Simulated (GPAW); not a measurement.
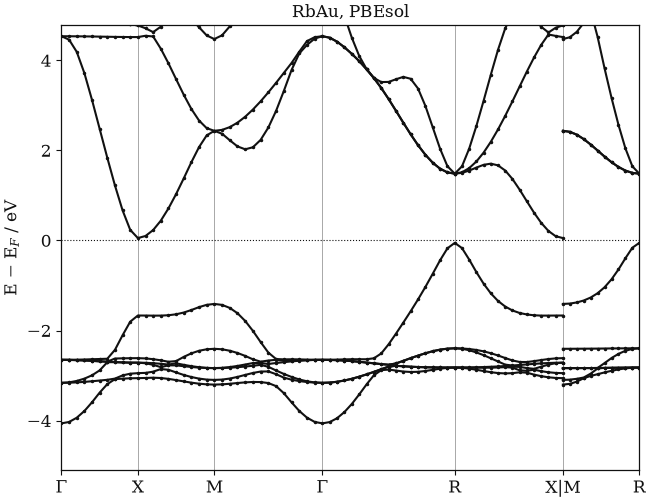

Band structure. Energies are counted from the Fermi level, put mid-gap where there is a gap.

Q: What lattice type does the k path imply?

A: A simple cubic lattice: the path Γ–X–M–Γ–R–X|M–R runs through the special points of its Brillouin zone.

This input was run:

```python
from ase import Atoms
from ase.dft.bandgap import bandgap
from ase.io import write
from ase.units import GPa
from gpaw import GPAW, PW, setup_paths

setup_paths.insert(0, '.')

atoms = Atoms(['Au', 'Rb'],
              cell=[[4.098, 0.0, 0.0],
                    [0.0, 4.098, 0.0],
                    [0.0, 0.0, 4.098]],
              scaled_positions=[[0.0, 0.0, 0.0],
                                [0.5, 0.5, 0.5]],
              pbc=True)

calc = GPAW(mode=PW(600),
            xc='PBEsol',
            kpts={'size': (7, 7, 7), 'gamma': True},
            occupations={'name': 'fermi-dirac', 'width': 0.05},
            nbands=20,
            convergence={'density': 1e-05, 'energy': 1e-05},
            maxiter=150,
            txt='gpaw.txt')
atoms.calc = calc
energy = atoms.get_potential_energy()
forces = atoms.get_forces()
stress = atoms.get_stress()
calc.write('gs.gpw')
write('result.traj', atoms)
print(f'Energy: {energy:.6f} eV')
print('Forces (eV/A):')
print(forces.round(4))
print('Stress (GPa):', (stress / GPa).round(3))
print('Fermi level:', round(calc.get_fermi_level(), 4), 'eV')
print(f'Gap: {bandgap(calc)[0]:.4f} eV, direct: {bandgap(calc, direct=True)[0]:.4f} eV')

path = atoms.cell.bandpath('GXMGRX,MR', npoints=80, eps=1e-4)
bs_calc = calc.fixed_density(kpts=path, symmetry='off', nbands=34,
                             convergence={'bands': 'CBM+6.0', 'eigenstates': 1e-6}, txt='bands.txt')
bs = bs_calc.band_structure()
bs.write('bs.json')
print(f'Gap on the path: {bandgap(bs_calc)[0]:.4f} eV')
```

System: CsCl-type RbAu, space group Pm-3m (No. 221), 2 atoms in the cell.

GPAW 26.7.0; PBEsol, PAW data sets generated in the run's folder for this functional, no spin polarisation, no spin-orbit coupling, 7×7×7 k mesh, 600 eV cutoff, Fermi-Dirac smearing of 0.05 eV.

Q: Read off the fundamental gap and say whether it is direct.

A: The bands leave a gap. The gap along this path is 0.11 eV and indirect, from the valence-band top at R to the conduction-band bottom at X; the smallest direct gap is 1.54 eV, at R. It is not wide against the smearing used.

Q: How much do the top valence band and the lowest conduction band disperse along the path?

A: The top valence band spans 2.6 eV and the lowest conduction band 4.5 eV.

Spin-orbit coupling is left out, which matters for Au. LDA, GGA and most meta-GGA functionals understate gaps.

Cost: the PBEsol band structure behind this (2 atoms in its input) took 68 s of wall time on one thread of Arm Neoverse V1. The host was shared with other jobs, which can slow a run.
